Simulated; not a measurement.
Al

Input

```
crystal:
  lattice:
    - [-1.5666686097, 1.6782887652, 1.5945736486]
    - [1.5666686097, -1.6782887652, 1.5945736486]
    - [1.510858532, 1.6224786875, -1.5945736486]
  atoms:
    - { symbol: Al, position: [0.0, 0.0, 0.0] }
basis:
  ecutwfc: 420
kpoints:
  mp_grid: { grid: [20, 20, 20] }
hamiltonian:
  xc: lda
scf:
  occupations: { method: gaussian, width: 0.15 }
output:
  forces: true
  stress: true
  eigenvalues: true
  write_density: true
  write_potential: true
  elf: true
  volumetric_format: npy
```

Launched as:

```sh
dft run input.yaml --threads 1 --pin off --max-ram 2048MiB --backend cpu --events-out ev --progress --plain --runs-dir out
```

Below, planes, directions and counts refer to the conventional cell (a = 4.43 Å, b = 3.19 Å, c = 3.08 Å, α = 90.00°, β = 131.92°, γ = 90.00°).

Space group C2/m; a structure from a database of computed crystals, not necessarily the ambient phase; changed on purpose from its base cell (engineering shear strain xy -0.0350, strain +e along x and -e along y -0.0350); computed without spin polarisation.

These are results of DFT LDA, scalar-relativistic, plane waves, PAW, not measurements.

In a PAW calculation such maps are meaningful between the atoms, not at the nuclei.

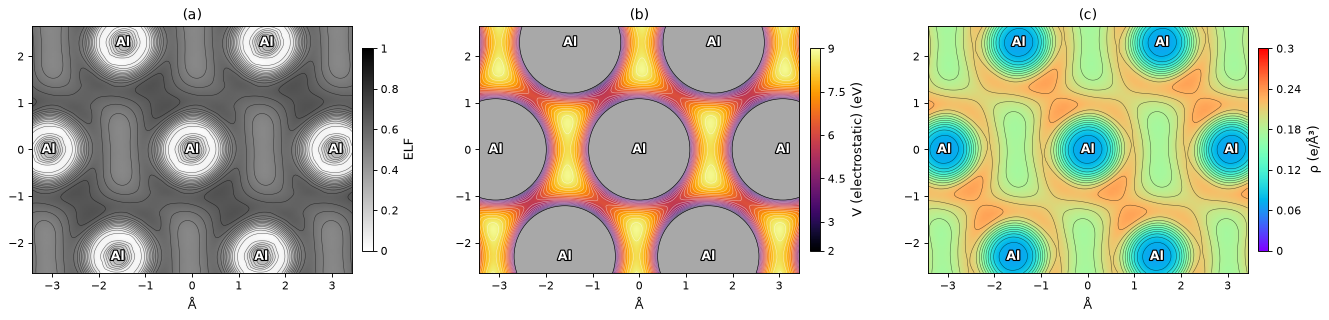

Figure 1. (a) ELF; (b) electrostatic potential (local pseudopotential plus Hartree) felt by an electron; (c) valence electron density on the (110) plane of the conventional cell. Grey discs cover the atomic cores in the potential map.

Read the bonding off the picture.

- The section cuts through Al sites.
- Al–Al (2.73 Å): the density is about 0.22 e/Å³ at the midpoint; the ELF peaks at about 0.70 between the atoms.
- Al–Al (2.80 Å): the density is about 0.2 e/Å³ at the midpoint; the ELF peaks at about 0.65 between the atoms.
- Between the atoms the lowest density in this plane is 0.17 e/Å³.
- Outside the cores the potential energy rises away from the atoms and is highest about 1.6 Å from the nearest atoms; its zero is arbitrary.

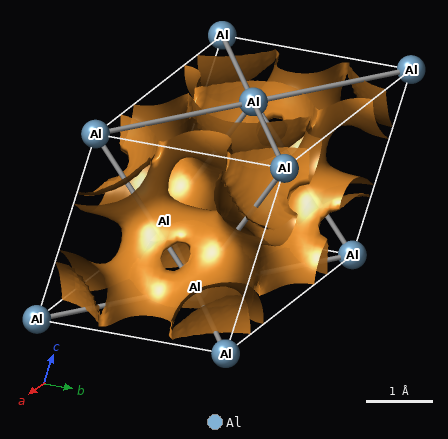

Figure 2. Isosurface of the electron localisation function at 0.55 (orange), seen at an oblique angle. Core shells and regions of very low density are left out. Sticks mark near contacts.

Where are the electrons localised?

At this value the surface marks out one network that runs through the whole crystal, counted in one cell of 2 atoms. Any copies at cell faces, edges or corners count once. There are no localised bonds or lone pairs at this value.

Does the calculation make it a metal, or give it a gap?

It is gapless in this calculation (a metal or semimetal).

The LDA single point behind this needed 20 s (wall time) on one thread of Intel Xeon Platinum 8259CL (Skylake/Cascade Lake), with a peak memory of 0.58 GiB. The host was shared with other jobs. The program was a development build.
